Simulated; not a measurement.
# VF₃: magnetic order against temperature

VF₃ (space group C2/c, No. 15); a = 8.988 Å, b = 5.201 Å, c = 5.500 Å and β = 123.7°. Classical Heisenberg spins (432 of them), simulated by Monte Carlo with exchange couplings computed with PBEsol with a Hubbard term (U − J = 3.2 eV on V, a chosen value on which the result depends).

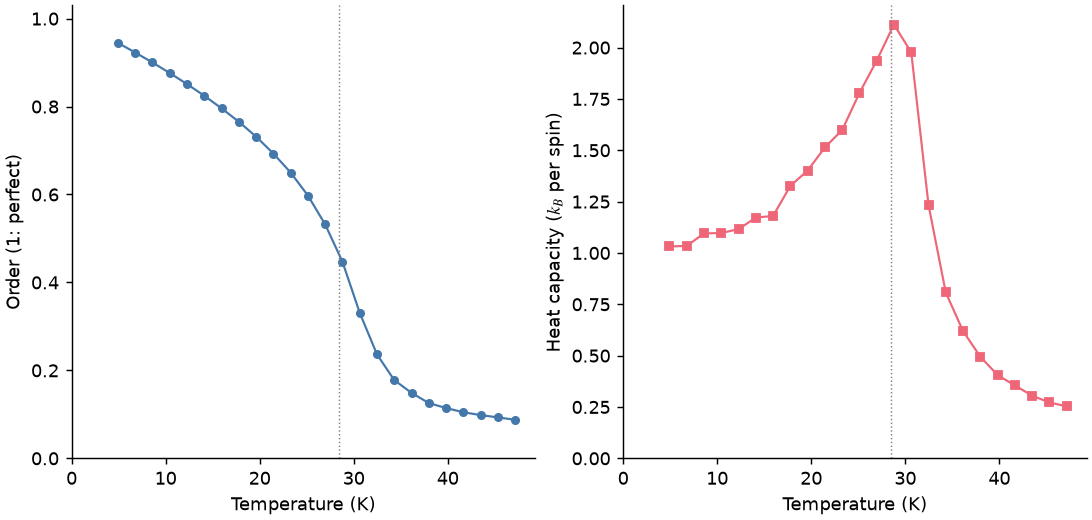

The heat capacity peaks near 28 K, where the ferromagnetic order breaks down; the grid of temperatures makes this uncertain by some 2 K. Mean-field theory with the same couplings puts the transition at 41 K, about 40 % higher, because it leaves out the fluctuations of neighbouring spins. Couplings and temperature belong to the order that was computed; the real material may order differently. Above the peak a little order remains because the simulated piece of crystal is finite, and the scatter of the points is statistical. Towards low temperature the heat capacity tends to one k_B per spin, not to zero: the spins are classical vectors.

Whether VF₃ takes this structure at room conditions isn't tested here.

Cost of the run (SCF, exchange couplings and bands, from a saved state, PBEsol+U, spin-polarised, VF3, 8 atoms, k-mesh 6×6×6, cutoff 420 eV): 8.2 min of wall time on 4 threads of Arm Neoverse V1, shared host. The earlier runs whose files it reads are not counted.
